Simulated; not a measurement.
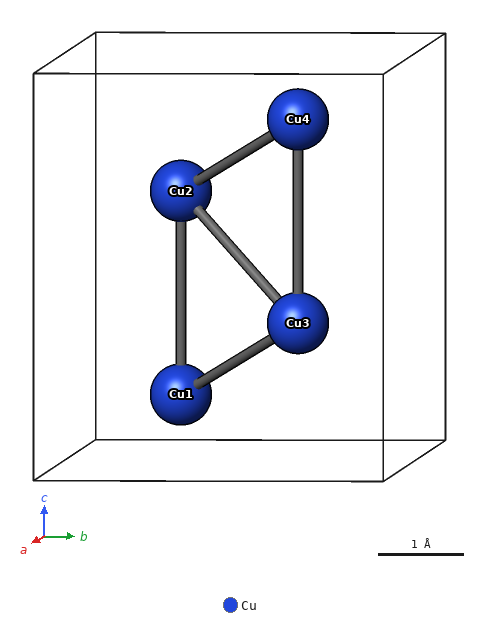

*The structure (ball-and-stick view of the cell of the calculation, seen slightly off an axis; atoms are numbered from 1 in the order of the input).*

Near neighbours in the crystal (not all of them lie inside the picture): Cu has 10 Cu at 2.44 to 2.54 Å.

Cu: single-point calculation

The run: single-point calculation of Cu (4 atoms in the cell). Method and program: DFT r2SCAN, scalar-relativistic, plane waves, PAW, no spin polarisation.

The structure derives from a Materials Project entry. It belongs to a series of runs on one base structure; here: the relaxed cell repeated 2 times. Figures and captions count atoms from 1; the log counts them from 0 in places.

The program's output:
```
Engine: dft, x86_64-unknown-linux-gnu
Pseudopotentials: kind: paw
Pseudopotential: Cu, paw, valence charge 19, recommended cutoff 500 eV (meta_gga), Cu.paw
Functional definition: r2SCAN
  parameter k0 = 0.174
  parameter k1 = 0.065
  parameter a1 = 4.9479
  exchange = r2scan_x(k0 = k0, k1 = k1, a1 = a1)
  correlation = r2scan_c
Crystal: 4 atoms, lattice volume = 48.054 Å³
Basis set: ecut = 500 eV, 1237 PW (Γ), exchange–correlation on 72×128×160 points (64 copies of the dense FFT grid, shifted against one another)
Bands: 46, of which v1, the nominal top of the filled ones, is band 38 counted from 1 (37 counted from 0)
Symmetry: 16 space group operations
Space group: Cmcm (ITA 63), of the structure as read, at distance tolerance 3.6e-5 Å
k-points: 285 of 1568
Non-local potential: Cu, projectors of the file, l = 0: 3, l = 1: 2, l = 2: 3, l = 3: 1
PAW form: soft (Blöchl's): semilocal exchange-correlation on the pseudo side does not see the compensation charge
PAW frozen core: Cu, regenerated for the run's functional (the file was generated under x = pbe(κ = 0.804, μ = 0.2195149727645171), c = pbe(β = 0.06672455060314922))
PAW one-centre angular grid: Cu, 590 points (default); XC on 160 Gauss nodes
Initial density: superposition of atomic densities (neutral atoms: chi_scale 0, normalization atom), corrected by the library's trained network
Initial wavefunctions: pseudopotential atomic-orbital guess
Functional: x = r2scan, c = r2scan; τ floored in thin density (d = 2e-4 eV/Å³)
SCF iter   1: F=—  HF=-26524.407991 eV  |F-HF|=—  |Δ(HF+E_count)|=         —  Δρ=4.01e-2  dr2=4.29e-1  dr2_τ=3.54e-3  ethr=1.77e-3  ⟨swp⟩=5.0  Hψ=42179  notcnv=0  defer=104
preconditioner: auto → Kerker (q_TF=auto, 2.945 Å⁻¹)  [metal: Δε(μ)=0.036 eV  Ē_g=11.093 eV  σ=0.150 eV  W_gap=0.13  n_scr=14 (ndim 8)  ℏωp=35.5 eV  f_vac=0.000  D(μ)=1.08/eV (n_scr^D=4)]
SCF iter   2: F=—  HF=-26524.364959 eV  |F-HF|=—  |Δ(HF+E_count)|=   4.30e-2  Δρ=1.13e-2  dr2=2.19e-2  dr2_τ=4.90e-3  ethr=5.64e-4  ⟨swp⟩=2.0  Hψ=22760  notcnv=0  defer=801
SCF iter   3: F=—  HF=-26524.341355 eV  |F-HF|=—  |Δ(HF+E_count)|=   2.36e-2  Δρ=9.50e-3  dr2=3.08e-2  dr2_τ=1.67e-4  ethr=2.88e-5  ⟨swp⟩=2.0  Hψ=24614  notcnv=0  defer=801
SCF iter   4: F=—  HF=-26524.333903 eV  |F-HF|=—  |Δ(HF+E_count)|=   7.45e-3  Δρ=1.71e-3  dr2=1.65e-3  dr2_τ=5.42e-5  ethr=2.88e-5  ⟨swp⟩=1.4  Hψ=15308  notcnv=0  defer=795
SCF iter   5: F=—  HF=-26524.334546 eV  |F-HF|=—  |Δ(HF+E_count)|=   6.43e-4  Δρ=7.93e-4  dr2=3.67e-4  dr2_τ=4.13e-6  ethr=2.17e-6  ⟨swp⟩=2.0  Hψ=18415  notcnv=0  defer=795
SCF iter   6: F=—  HF=-26524.334603 eV  |F-HF|=—  |Δ(HF+E_count)|=   5.69e-5  Δρ=2.40e-4  dr2=3.54e-5  dr2_τ=1.36e-7  ethr=4.83e-7  ⟨swp⟩=2.0  Hψ=18261  notcnv=0  defer=795
SCF iter   7: F=—  HF=-26524.334622 eV  |F-HF|=—  |Δ(HF+E_count)|=   1.86e-5  Δρ=3.83e-5  dr2=5.57e-7  dr2_τ=1.09e-8  ethr=4.66e-8  ⟨swp⟩=2.0  Hψ=18614  notcnv=0  defer=795
SCF iter   8: F=-26524.334623 eV  HF=-26524.334623 eV  |F-HF|=8.93e-8  |Δ(HF+E_count)|=   1.41e-6  Δρ=1.24e-5  dr2=5.05e-8  dr2_τ=7.83e-10  ethr=1.32e-10  ⟨swp⟩=8.4  Hψ=59877  notcnv=0
SCF 1 converged in 8 iterations: F = -26524.334623 eV  dr2 = 5.05e-8
  greatest PAW one-centre occupation: 1.000 electrons in one spin orbital (limit 2), on the Cu atom at site 3 (counted from 0), in its partial waves of l = 0
SCF converged after 8 iterations
Free energy (F): -26524.334623 eV
Harris-Foulkes:  -26524.334623 eV  (|F-HF|=8.93e-8)
Internal energy: -26524.321064 eV  (E = F + TS)
E sigma→0 (E₀):  -26524.327844 eV
Entropy (-TS):   -0.013559 eV (-3.390 meV/atom)
Fermi energy:    16.199659 eV
--- Per-component energies (eV) ---
  E_band       = -1572.147088
  E_kinetic    = 1200.201756
  E_local      = -16584.070696  (includes V_loc(G=0)·N_el)
  E_nonlocal   = 1584.665795
  E_hartree    = 7329.580703
  E_xc         = -334.582670
  E_vxc        = -497.795869  (∫ρ·V_xc dr)
  E_paw        = -6715.561667  (= ΣΔE_a)
  E_vpaw       = -1970.221658  (= ΣTr[D̂ρ^β])
  E_aug_tail   = 0.000610  (compensation charges beyond the density's cutoff)
  E_vtau       = 35.889559  (kinetic-family band-sum trace: ∫τ·v_τ [+ j·A + Jᵃ·Aᵃ] dr)
  E_ewald      = -13003.350463
  E_core_change = -1.204432  (= ΣΔE_core)
  E_smearing   = -0.013559  (= −TS)
  E_closure    = 0.000000  (closes the sum)
  Σ components = -26524.334623   (vs F -26524.334623, Δ=0.00e0)
--- Forces (eV/Å), atoms counted from 1 ---
  atom   1  Cu    -0.00000000    -0.00067883     0.00000000
  atom   2  Cu    -0.00000000    -0.00067883     0.00000000
  atom   3  Cu     0.00000000     0.00067883     0.00000000
  atom   4  Cu     0.00000000     0.00067883     0.00000000
  max |Σ_I F_I| component: 2.17e-19 eV/Å
--- Stress (GPa, compression-positive) ---
        0.052011      -0.000000       0.000000
       -0.000000      -0.137483       0.000000
        0.000000       0.000000       0.165139
  P = ⅓ Tr σ = 0.0266 GPa (0.266 kbar)
--- Band table (eV; the first three rows and the last of 285) ---
  k-point 0: bands = ["-100.2338", "-100.2174", "-100.2174", "-100.2155", "-56.1213", "-56.0980", "-56.0980", "-56.0505", "-56.0505", "-56.0332", "-55.9955", "-55.9954", "-55.9884", "-55.9751", "-55.9751", "-55.9747", "6.6248", "11.0885", "11.5008", "11.5008", "11.8875", "12.1533", "12.1533", "12.3800", "12.8966", "12.8966", "13.1035", "13.3637", "13.3800", "13.3800", "13.7877", "14.1013", "14.2829", "14.4152", "14.4152", "14.4237", "14.7181", "16.1471", "16.1986", "16.1986", "21.2562", "24.7443", "24.7443", "26.0463", "26.0463", "31.6072"]
  k-point 1: bands = ["-100.2333", "-100.2194", "-100.2159", "-100.2154", "-56.1198", "-56.0984", "-56.0913", "-56.0629", "-56.0385", "-56.0360", "-55.9990", "-55.9963", "-55.9880", "-55.9767", "-55.9746", "-55.9740", "6.7305", "10.8608", "11.1497", "11.7864", "11.9003", "12.1092", "12.3098", "12.3926", "12.8194", "12.9560", "13.0788", "13.3858", "13.3964", "13.4053", "13.7784", "14.0548", "14.3079", "14.3975", "14.4138", "14.4273", "14.4486", "15.2938", "16.5316", "17.4747", "21.2914", "23.4102", "24.2904", "26.9170", "27.3562", "30.3329"]
  k-point 2: bands = ["-100.2320", "-100.2219", "-100.2152", "-100.2149", "-56.1154", "-56.0929", "-56.0806", "-56.0737", "-56.0440", "-56.0276", "-56.0092", "-55.9990", "-55.9869", "-55.9786", "-55.9743", "-55.9734", "7.0444", "9.9914", "11.3231", "11.8878", "11.9360", "12.1710", "12.3738", "12.4203", "12.7536", "13.0045", "13.0109", "13.4414", "13.4494", "13.4711", "13.7480", "13.9521", "14.0111", "14.3496", "14.3781", "14.3902", "14.4311", "14.6808", "17.3323", "19.0939", "21.4017", "21.9817", "23.3572", "28.0241", "28.6780", "29.1251"]
  k-point 284: bands = ["-100.2148", "-100.2148", "-100.2094", "-100.2094", "-56.0911", "-56.0911", "-56.0856", "-56.0856", "-56.0682", "-56.0682", "-56.0486", "-56.0486", "-56.0287", "-56.0287", "-56.0149", "-56.0149", "11.7184", "11.7184", "11.7938", "11.7938", "11.8051", "11.8051", "12.6276", "12.6276", "12.9829", "12.9829", "13.0803", "13.0803", "13.6678", "13.6678", "14.0268", "14.0268", "14.2398", "14.2398", "14.7035", "14.7035", "17.2687", "17.2687", "18.9733", "18.9733", "19.7935", "19.7935", "26.3388", "26.3388", "27.5357", "27.5357"]
```

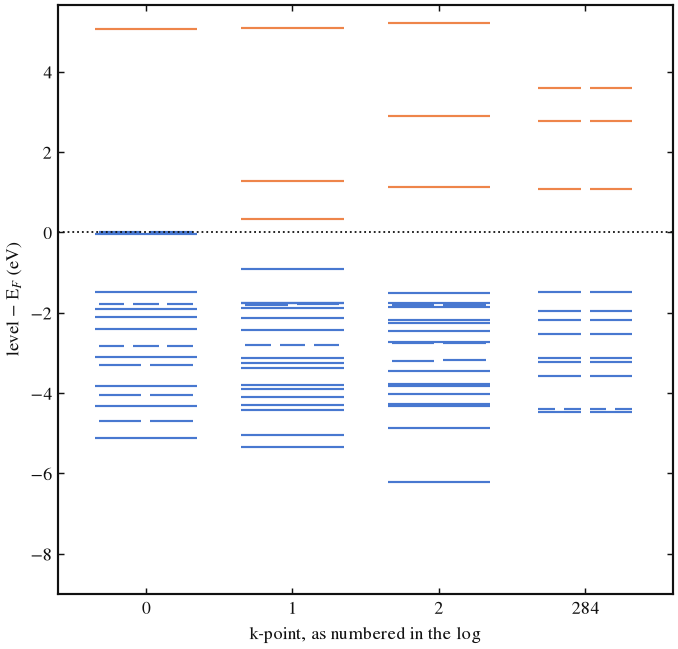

*Kohn–Sham levels near the Fermi level (dotted) at the few k-points that the log prints; levels within 0.02 eV of each other stand side by side.*

The system is metallic on the full mesh.

This output came from the following input.

Input:
```yaml
crystal:
  lattice:
    - [-2.4385984057, 0.0, 0.0]
    - [1.2192992028, -3.9775942627, 0.0]
    - [0.0, 0.0, 4.9541754287]
  atoms:
    - { symbol: Cu, position: [0.1338381916, 0.2676763832, 0.125] }
    - { symbol: Cu, position: [0.1338381916, 0.2676763832, 0.625] }
    - { symbol: Cu, position: [0.8661618084, 0.7323236168, 0.375] }
    - { symbol: Cu, position: [0.8661618084, 0.7323236168, 0.875] }
basis:
  ecutwfc: 500
kpoints:
  mp_grid: { grid: [14, 14, 8] }
hamiltonian:
  xc: r2scan
scf:
  occupations: { method: gaussian, width: 0.15 }
output:
  forces: true
  stress: true
  eigenvalues: true
```

Command:
```bash
dft run input.yaml --threads 1 --pin off --max-ram 2560MiB --backend cpu --events-out ev --progress --plain --runs-dir out
```

Key numbers:

```csv
quantity,value
outcome,converged
space group (tolerance 0.01 Å),Cmcm (63)
electrons treated,76
free energy,−26524.3346 eV
Fermi energy,16.200 eV
gap on the k-point mesh,none (metallic)
pressure,0.03 GPa
largest force (length of the vector),0.001 eV/Å
hardware,"1 thread of Intel Xeon @ 2.50GHz (Skylake/Cascade Lake), 189 GiB of memory available, shared host"
wall time,2 min
peak memory,0.84 GiB
```
